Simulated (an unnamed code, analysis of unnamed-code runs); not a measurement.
# LiBr (Fm-3m): V_Br, q = 0

How does the lattice of LiBr (Fm-3m) respond to V_Br at charge 0, and which states lie at the filling edge? The model is a cell of 54 host atoms with 1 Br taken out.

Program: the unnamed code. Level of theory: plane-wave PAW DFT, PBE; relaxation and single points of a defect supercell. Results are calculated unless marked as measured.

## 1. Set-up

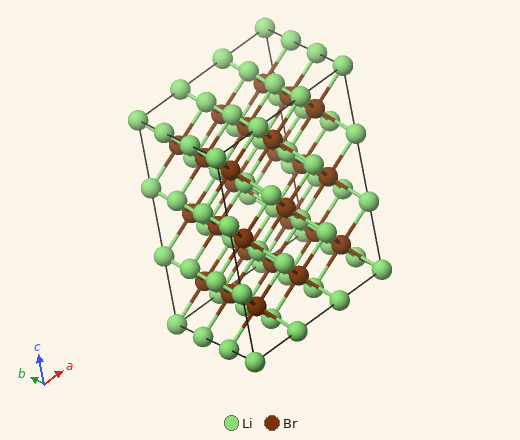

Start, viewed slightly off an axis; lithium green, bromine brown. Bonds to atoms that aren't drawn are left out. Some periodic images of atoms are drawn too.

The cell holds 53 atoms: 27 Li and 26 Br. Cell: a = 11.686 Å, b = 11.686 Å, c = 11.686 Å, α = 60.0°, β = 60.0°, γ = 60.0°. It derives from LiBr (space group Fm-3m). Nearest the centre at fractional (0.500, 0.500, 0.500): Li46 at 2.75 Å, Li50 at 2.75 Å, Li34 at 2.75 Å, Li28 at 2.75 Å, Li44 at 2.75 Å, Li32 at 2.75 Å, Br26 at 3.90 Å, Br24 at 3.90 Å.

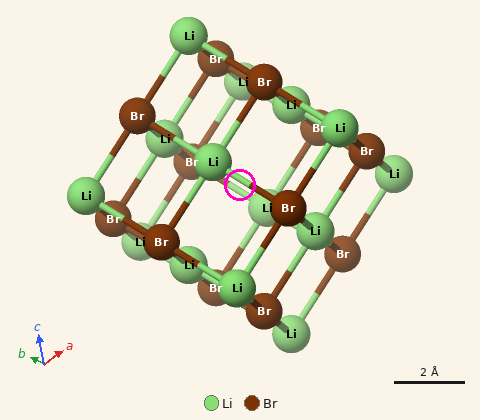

The atoms within 5 Å of the centre. A ring marks the centre wherever it is empty.

Coordinates:

```xyz
53
Lattice="0.0000 8.2633 8.2633 8.2633 0.0000 8.2633 8.2633 8.2633 0.0000" Properties=species:S:1:pos:R:3 pbc="T T T"
Li    0.0000    0.0000    0.0000
Br    2.7544    2.7544    2.7544
Li    2.7544    2.7544    0.0000
Br    5.5089    5.5089    2.7544
Li    5.5089    5.5089    0.0000
Br    8.2633    8.2633    2.7544
Li    2.7544    0.0000    2.7544
Br    5.5089    2.7544    5.5089
Li    5.5089    2.7544    2.7544
Br    8.2633    5.5089    5.5089
Li    8.2633    5.5089    2.7544
Br   11.0178    8.2633    5.5089
Li    5.5089    0.0000    5.5089
Br    8.2633    2.7544    8.2633
Li    8.2633    2.7544    5.5089
Br   11.0178    5.5089    8.2633
Li   11.0178    5.5089    5.5089
Br   13.7722    8.2633    8.2633
Li    0.0000    2.7544    2.7544
Br    2.7544    5.5089    5.5089
Li    2.7544    5.5089    2.7544
Br    5.5089    8.2633    5.5089
Li    5.5089    8.2633    2.7544
Br    8.2633   11.0178    5.5089
Li    2.7544    2.7544    5.5089
Br    5.5089    5.5089    8.2633
Li    5.5089    5.5089    5.5089
Li    8.2633    8.2633    5.5089
Br   11.0178   11.0178    8.2633
Li    5.5089    2.7544    8.2633
Br    8.2633    5.5089   11.0178
Li    8.2633    5.5089    8.2633
Br   11.0178    8.2633   11.0178
Li   11.0178    8.2633    8.2633
Br   13.7722   11.0178   11.0178
Li    0.0000    5.5089    5.5089
Br    2.7544    8.2633    8.2633
Li    2.7544    8.2633    5.5089
Br    5.5089   11.0178    8.2633
Li    5.5089   11.0178    5.5089
Br    8.2633   13.7722    8.2633
Li    2.7544    5.5089    8.2633
Br    5.5089    8.2633   11.0178
Li    5.5089    8.2633    8.2633
Br    8.2633   11.0178   11.0178
Li    8.2633   11.0178    8.2633
Br   11.0178   13.7722   11.0178
Li    5.5089    5.5089   11.0178
Br    8.2633    8.2633   13.7722
Li    8.2633    8.2633   11.0178
Br   11.0178   11.0178   13.7722
Li   11.0178   11.0178   11.0178
Br   13.7722   13.7722   13.7722
```

The host's dielectric constants go in as inputs: 3.56 for the electrons alone, 12.63 with the ions, from a response run on this crystal (DFPT, PBEsol) at that run's own cell.

The cell's shortest repeat is 11.7 Å.

Spin is on, and the cell's moment is fixed at 1 μB.

## 2. Relaxing the atoms, PBE

Random displacements of about 0.05 Å break the site symmetry at the start, so that the relaxation can reach a distorted minimum if there is one. Forces are taken at the zone centre alone. The electron count is odd, so at least one spin is unpaired; this run locks the moment at 1 μB.

q0_M1.relax_smeared/input.yaml reads:

```yaml
crystal:
  lattice:
    - [0.0, 2.75444022, 2.75444022]
    - [2.75444022, 0.0, 2.75444022]
    - [2.75444022, 2.75444022, 0.0]
  atoms:
    - { symbol: Li, position: [0.0, 0.0, 0.0] }
    - { symbol: Br, position: [0.5, 0.5, 0.5] }
  supercell: [3, 3, 3]
  defects: [{ vacancy: 27 }]
basis:
  ecutwfc: 420
  xc_grid: 2
hamiltonian:
  xc: pbe
kpoints:
  mp_grid: { grid: [1, 1, 1] }
magnetization:
  spin_polarized: true
  initial_magnetization: 1
  spin_locking: { lock_magnetization: hard }
scf:
  occupations: { method: fermi_dirac, width: 0.01 }
  max_iter: 60
output:
  forces: true
  charged_corrections: { epsilon: 3.56, static_epsilon: 12.63 }
relax:
  f_tol: 0.01
  max_steps: 80
  random_displacement: { amplitude: 0.05, seed: 7 }
checkpoint:
  write: "../q0_M1.relax_smeared.run"
  compress: false
  write_wavefunctions: true
  write_every: 100000
```

Run with:

```bash
dft run input.yaml --threads 4 --pin off --max-ram 7536MiB --backend cpu --events-out ev --progress --plain --runs-dir out
```

Numbers of over 12 decimals in the logs are rounded to 6 here.

What it wrote:

```text
[... repeated set-up lines and file paths are left out, and long positions are rounded to six places ...]
Engine: dft, x86_64-unknown-linux-gnu
Pseudopotentials: kind: paw
Pseudopotential: Li, paw, valence charge 3, recommended cutoff 420 eV (normal), Li.paw
Pseudopotential: Br, paw, valence charge 7, recommended cutoff 420 eV (normal), Br.paw
Functional definition: PBE
  parameter kappa = 0.804
  parameter beta = 0.066725
  exchange = pbe_x(kappa = kappa, mu = beta*pi^2/3)
  correlation = pbe_c(beta = beta)
Crystal: 53 atoms, lattice volume = 1128.480 Å³
Basis set: ecut = 420 eV, 22123 PW (Γ), exchange–correlation on 160×160×160 points (8 copies of the dense FFT grid, shifted against one another)
Bands: 185, of which v1, the nominal top of the filled ones, is band 132 counted from 1 (131 counted from 0)
Symmetry: 1 space group operations
k-points: 1
Non-local potential: Li, projectors of the file, l = 0: 3, l = 1: 2, l = 2: 1
Non-local potential: Br, projectors of the file, l = 0: 2, l = 1: 2, l = 2: 2
PAW form: soft (Blöchl's): semilocal exchange-correlation on the pseudo side does not see the compensation charge
PAW one-centre angular grid: Li, 110 points (default); XC on 64 Gauss nodes
PAW one-centre angular grid: Br, 110 points (default); XC on 64 Gauss nodes
Initial density: superposition of atomic densities (chi_scale 0.1, normalization cell, long waves kept (reshape's long-wave potential 0.15 eV rms))
Starting moments: Σ|m| = 1 μB on 53 of 53 sites
Initial wavefunctions: pseudopotential atomic-orbital guess
Functional: x = pbe(κ = 0.804, μ = 0.219515), c = pbe(β = 0.066725)
iter 1 solved again at ethr=1.79e-3 eV; its pass at ethr=3.10e-3 eV (dr2=4.72e0 eV) is discarded
SCF iter   1: F=—  HF=-77967.739171 eV  |F-HF|=—  |Δ(HF+E_count)|=         —  Δρ=1.24e-2 (↑1.02e-2 ↓1.24e-2)  dr2=4.75e0  dr2_m=4.03e-2  M=1.000 μB ∫|m|=1.006 μB  β_m=0.30  ethr=1.79e-3  ⟨swp⟩=15.5  Hψ=3968  notcnv=0  defer=2
preconditioner: auto → Resta (q_TF=auto, 2.140 Å⁻¹)  ε∞=3.8  [insulator: Δε(μ)=1.742 eV  Ē_g=8.314 eV  σ=0.010 eV  W_gap=1.00  n_scr=168 (ndim 8)  ℏωp=13.9 eV  f_vac=0.000  D(μ)=0.00/eV (n_scr^D=0)  ε∞_Penn≈3.8]
spin=Collinear: Resta preconditioning applied to the charge; magnetization (m = ρ↑ − ρ↓) channel mixes plain (no charge-response kernel on spin).
SCF iter   2: F=—  HF=-77967.428242 eV  |F-HF|=—  |Δ(HF+E_count)|=   3.11e-1  Δρ=9.11e-3 (↑7.53e-3 ↓9.11e-3)  dr2=2.63e0  dr2_m=2.17e-2  M=1.000 μB ∫|m|=1.011 μB  β_m=0.65  ethr=1.79e-3  ⟨swp⟩=2.0  Hψ=436  notcnv=0  defer=71
SCF iter   3: F=—  HF=-77967.093154 eV  |F-HF|=—  |Δ(HF+E_count)|=   3.35e-1  Δρ=9.03e-4 (↑8.90e-4 ↓9.03e-4)  dr2=5.35e-2  dr2_m=6.47e-5  M=1.000 μB ∫|m|=1.041 μB  β_m=0.82  ethr=1.00e-3  ⟨swp⟩=2.5  Hψ=463  notcnv=0  defer=81
SCF iter   4: F=—  HF=-77967.129559 eV  |F-HF|=—  |Δ(HF+E_count)|=   3.64e-2  Δρ=1.82e-4 (↑1.68e-4 ↓1.82e-4)  dr2=1.81e-3  dr2_m=5.84e-6  M=1.000 μB ∫|m|=1.038 μB  β_m=0.91  ethr=2.03e-5  ⟨swp⟩=3.5  Hψ=608  notcnv=0  defer=90
SCF iter   5: F=—  HF=-77967.133191 eV  |F-HF|=—  |Δ(HF+E_count)|=   3.63e-3  Δρ=4.43e-5 (↑4.20e-5 ↓4.43e-5)  dr2=1.26e-4  dr2_m=2.76e-7  M=1.000 μB ∫|m|=1.038 μB  β_m=0.96  ethr=6.87e-7  ⟨swp⟩=2.5  Hψ=561  notcnv=0  defer=90
SCF iter   6: F=—  HF=-77967.133149 eV  |F-HF|=—  |Δ(HF+E_count)|=   4.25e-5  Δρ=8.32e-6 (↑8.32e-6 ↓7.89e-6)  dr2=5.09e-6  dr2_m=2.47e-8  M=1.000 μB ∫|m|=1.039 μB  β_m=0.98  ethr=4.77e-8  ⟨swp⟩=2.5  Hψ=582  notcnv=0  defer=90
SCF iter   7: F=-77967.133149 eV  HF=-77967.133150 eV  |F-HF|=2.77e-7  |Δ(HF+E_count)|=   7.79e-7  Δρ=2.26e-6 (↑2.26e-6 ↓2.18e-6)  dr2=4.64e-7  dr2_m=6.24e-10  M=1.000 μB ∫|m|=1.039 μB  ethr=9.51e-10  ⟨swp⟩=4.0  Hψ=998  notcnv=0
SCF 1 converged in 7 iterations: F = -77967.133149 eV  dr2 = 4.64e-7
  greatest PAW one-centre occupation: 1.000 electrons in one spin orbital (limit 2), on the Li atom at site 41 (counted from 0), in its partial waves of l = 0
relax step   1: F+E_penalty+E_count = -77967.13314946 eV  Δ(F+E_penalty+E_count) = +0.000e0 eV  max|allowed force component| = 1.746e-1 eV/Å  Δτ_max = 0.0000 Å  (7 SCF iters, dr2 threshold 2.50e-6 eV, accepted)
[... the SCF cycles and remarks between the steps are left out from here to the last step ...]
relax step   2: F+E_penalty+E_count = -77966.89215291 eV  Δ(F+E_penalty+E_count) = +2.410e-1 eV  max|allowed force component| = 3.907e-1 eV/Å  Δτ_max = 0.1946 Å  (6 SCF iters, dr2 threshold 1.90e-6 eV, rejected (line search))
SCF iter   1: F=—  HF=-77967.211967 eV  |F-HF|=—  |Δ(HF+E_count)|=         —  Δρ=2.65e-3 (↑2.18e-3 ↓2.65e-3)  dr2=1.62e-1  dr2_m=9.24e-4  M=1.000 μB ∫|m|=1.054 μB  β_m=0.30  ethr=4.56e-4  ⟨swp⟩=6.5  Hψ=1122  notcnv=0  defer=83
SCF iter   2: F=—  HF=-77967.226434 eV  |F-HF|=—  |Δ(HF+E_count)|=   1.45e-2  Δρ=1.91e-3 (↑1.56e-3 ↓1.91e-3)  dr2=8.03e-2  dr2_m=5.10e-4  M=1.000 μB ∫|m|=1.050 μB  β_m=0.65  ethr=6.15e-5  ⟨swp⟩=2.0  Hψ=523  notcnv=0  defer=90
SCF iter   3: F=—  HF=-77967.250806 eV  |F-HF|=—  |Δ(HF+E_count)|=   2.44e-2  Δρ=1.72e-4 (↑1.56e-4 ↓1.72e-4)  dr2=1.20e-3  dr2_m=3.97e-6  M=1.000 μB ∫|m|=1.042 μB  β_m=0.72  ethr=3.05e-5  ⟨swp⟩=2.0  Hψ=454  notcnv=0  defer=90
SCF iter   4: F=—  HF=-77967.250982 eV  |F-HF|=—  |Δ(HF+E_count)|=   1.76e-4  Δρ=4.47e-5 (↑4.27e-5 ↓4.47e-5)  dr2=8.34e-5  dr2_m=4.80e-7  M=1.000 μB ∫|m|=1.041 μB  β_m=0.86  ethr=4.57e-7  ⟨swp⟩=2.0  Hψ=477  notcnv=0  defer=90
SCF iter   5: F=—  HF=-77967.251898 eV  |F-HF|=—  |Δ(HF+E_count)|=   9.16e-4  Δρ=1.08e-5 (↑1.01e-5 ↓1.08e-5)  dr2=6.52e-6  dr2_m=2.58e-8  M=1.000 μB ∫|m|=1.041 μB  β_m=0.93  ethr=3.17e-8  ⟨swp⟩=2.0  Hψ=439  notcnv=0  defer=90
SCF iter   6: F=—  HF=-77967.251901 eV  |F-HF|=—  |Δ(HF+E_count)|=   2.95e-6  Δρ=1.95e-6 (↑1.82e-6 ↓1.95e-6)  dr2=2.54e-7  dr2_m=8.56e-10  M=1.000 μB ∫|m|=1.041 μB  β_m=0.96  ethr=2.48e-9  ⟨swp⟩=2.0  Hψ=489  notcnv=0  defer=90
SCF iter   7: F=-77967.251901 eV  HF=-77967.251901 eV  |F-HF|=3.22e-9  |Δ(HF+E_count)|=   6.80e-8  Δρ=4.17e-7 (↑3.96e-7 ↓4.17e-7)  dr2=1.34e-8  dr2_m=1.51e-10  M=1.000 μB ∫|m|=1.041 μB  ethr=3.80e-11  ⟨swp⟩=4.0  Hψ=1034  notcnv=0
SCF 3 converged in 7 iterations: F = -77967.251901 eV  dr2 = 1.34e-8
relax step   3: F+E_penalty+E_count = -77967.25190128 eV  Δ(F+E_penalty+E_count) = -1.188e-1 eV  max|allowed force component| = 7.191e-3 eV/Å  Δτ_max = 0.0752 Å  (7 SCF iters, accepted)
NSCF: frozen V_eff on 1 k-points
the band table was solved once a step of the walk had ended and its energy, with any forces and stress, was formed, with the checks that follow a solve (2101 applications of the Hamiltonian). They found nothing against the state; [...]
SCF converged after 7 iterations
Stability checked in part: among states of this total moment the steps that led to this state did not find it unstable. No probe was made; neither looks for a lower state of another moment (fixed_total_moment; see scf.lower_state_search)
Magnetization: 1.0000 μB (132.0000 up, 131.0000 down)
Absolute magnetization: 1.0430 μB (∫|ρ↑−ρ↓|, with the PAW one-centre terms)
Spin contamination: 0.0010 ħ² per cell (⟨S²⟩ above its minimum at these occupations)
Per-site moments (μB) at R_I (Å): [(6.894357952762972e-6, 1.133507), (0.000326431, 1.134386), (0.0025865, 1.133209), [... 50 left out ...]
Free energy (F): -77967.251901 eV
Harris-Foulkes:  -77967.251901 eV  (|F-HF|=3.22e-9)
Internal energy: -77967.251901 eV  (E = F + TS)
E sigma→0 (E₀):  -77967.251901 eV
Fermi energy:    5.593875 (↑ 6.040154, ↓ 3.900664) eV
--- Per-component energies (eV) ---
  E_band       = -2796.903346
  E_kinetic    = 4074.119355
  E_local      = -8632.846345  (includes V_loc(G=0)·N_el)
  E_nonlocal   = 931.815397
  E_hartree    = 2283.356751
  E_xc         = -7186.912632
  E_vxc        = -3091.702660  (∫ρ·V_xc dr)
  E_paw        = -58978.582829  (= ΣΔE_a)
  E_vpaw       = -645.004884  (= ΣTr[D̂ρ^β])
  E_aug_tail   = 0.000013  (compensation charges beyond the density's cutoff)
  E_ewald      = -10458.201612
  E_smearing   = -0.000000  (= −TS)
  E_closure    = -0.000000  (closes the sum)
  Σ components = -77967.251901   (vs F -77967.251901, Δ=0.00e0)
--- Forces (eV/Å), atoms counted from 1 ---
  atom   1  Li     0.00079180     0.00411754     0.00282743
  atom   2  Br    -0.00010318    -0.00092382     0.00238993
  [... 9 atoms left out ...]
  atom  12  Br     0.00277113     0.00196594     0.00226611
  [... 3 atoms left out ...]
  atom  16  Br     0.00112377    -0.00162821     0.00232404
  [... 11 atoms left out ...]
  atom  28  Li    -0.00219058     0.00222982    -0.00115599
  atom  29  Br    -0.00063339     0.00065517    -0.00032611
  [... 1 atom left out ...]
  atom  31  Br     0.00295843     0.00174753     0.00282652
  atom  32  Li    -0.00280357     0.00124945    -0.00107753
  [... 1 atom left out ...]
  atom  34  Li     0.00058028     0.00162534     0.00350188
  [... 9 atoms left out ...]
  atom  44  Li     0.00238928     0.00195269     0.00320448
  [... 1 atom left out ...]
  atom  46  Li    -0.00390579     0.00126067     0.00127080
  [... 3 atoms left out ...]
  atom  50  Li    -0.00004385    -0.00113644     0.00267363
  [... 3 atoms left out ...]
  max |Σ_I F_I| component: 8.70e-6 eV/Å
--- Band table (eV) ---
  k-point 0 ↑: bands = ["-42.6632", "-42.6630", "-42.6619", "-42.6616", [... 177 left out ...] "10.4590", "10.5936", "10.5952", "11.0800"]
  k-point 0 ↓: bands = ["-42.6610", "-42.6608", "-42.6604", "-42.6596", [... 177 left out ...] "10.6034", "10.6434", "10.6449", "11.0866"]
--- Relaxed structure (3 steps of the walk, 2 accepted, 0 SCFs on fresh bases) ---
  F+E_penalty+E_count = -77967.25190128 eV   max|allowed force component| = 7.191e-3 eV/Å
  atoms:
    - { symbol: Li, position: [-0.001044, 0.000363, -0.000316] }
    - { symbol: Br, position: [0.165850, 0.166989, 0.166980] }
    [... 9 atoms left out ...]
    - { symbol: Br, position: [0.168040, 0.500203, 0.831259] }
    [... 3 atoms left out ...]
    - { symbol: Br, position: [0.168119, 0.831316, 0.500221] }
    [... 11 atoms left out ...]
    - { symbol: Li, position: [0.332067, 0.333687, 0.666939] }
    - { symbol: Br, position: [0.499148, 0.500508, 0.831475] }
    [... 1 atom left out ...]
    - { symbol: Br, position: [0.499361, 0.831396, 0.168944] }
    - { symbol: Li, position: [0.332022, 0.667871, 0.332778] }
    [... 1 atom left out ...]
    - { symbol: Li, position: [0.332194, 0.667388, 0.667157] }
    [... 9 atoms left out ...]
    - { symbol: Li, position: [0.666645, 0.332788, 0.332583] }
    [... 1 atom left out ...]
    - { symbol: Li, position: [0.665609, 0.333704, 0.667313] }
    [... 3 atoms left out ...]
    - { symbol: Li, position: [0.666161, 0.667064, 0.333482] }
    [... 3 atoms left out ...]
```

It took 13 s on 4 threads of Intel Xeon 6975P-C (Granite Rapids), shared host; peak memory 1.7 GiB; 51 s of CPU time.

Step by step:

```csv
step,energy less that of the first step (eV),largest force component (eV/Å)
1,0.0000,0.1746
2,0.2410,0.3907
3,-0.1188,0.0072
```

Relaxation step 2 was tried and not accepted.

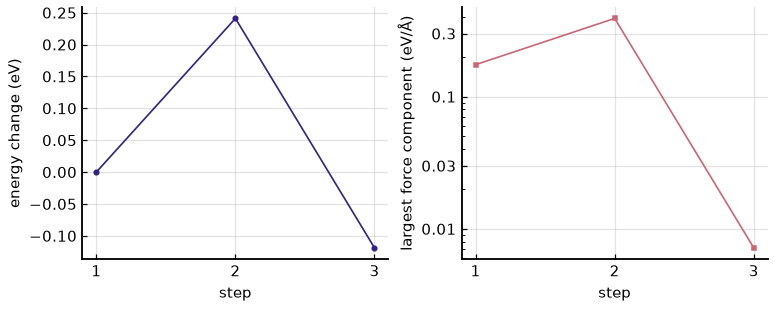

Energy and largest force along the relaxation.

The atoms that moved most (Å, from the sites as typed, ahead of the random displacement, the mean shift of all atoms taken out):

```csv
atom,dx,dy,dz,length
Br16,-0.019,0.019,-0.002,0.027
Br45,0.000,-0.018,-0.021,0.027
Br31,-0.002,0.019,-0.019,0.027
Br26,0.018,0.020,-0.002,0.027
Br12,-0.020,0.000,0.015,0.025
Br43,0.016,0.001,-0.019,0.025
Br39,0.016,-0.018,-0.003,0.024
Br22,0.016,-0.001,0.017,0.023
```

The largest force component ends at 0.0072 eV/Å, within the tolerance of 0.01 eV/Å. The energy fell by 0.12 eV, counted from the randomly displaced start.

Neighbours of the ideal centre at the end:

```csv
atom,distance (Å)
Li46,2.751
Li50,2.754
Li28,2.762
Li34,2.764
Li44,2.765
Li32,2.770
Br45,3.863
Br39,3.864
Br43,3.866
Br26,3.869
Br31,3.871
Br22,3.871
Br24,3.871
Br29,3.872
Br33,3.875
Br16,3.875
```

(Part 1 of 2 ends here.)

[Logs are printed without paths, hosts, clocks, repeated set-up lines and the standing remarks that a program may print on its own settings, such as how far it seeks lower states.]

[Hosts, paths, dates, database ids (printed as entryN), source tags and the programs' standing remarks are cut or masked in the printed files.]

[A defect's name tells the site on which it was built; relaxed atoms can leave that site.]

[For some hosts the program warned that the k-mesh of the response run may be too coarse for force constants and the static dielectric constant; such warnings are not shown here.]
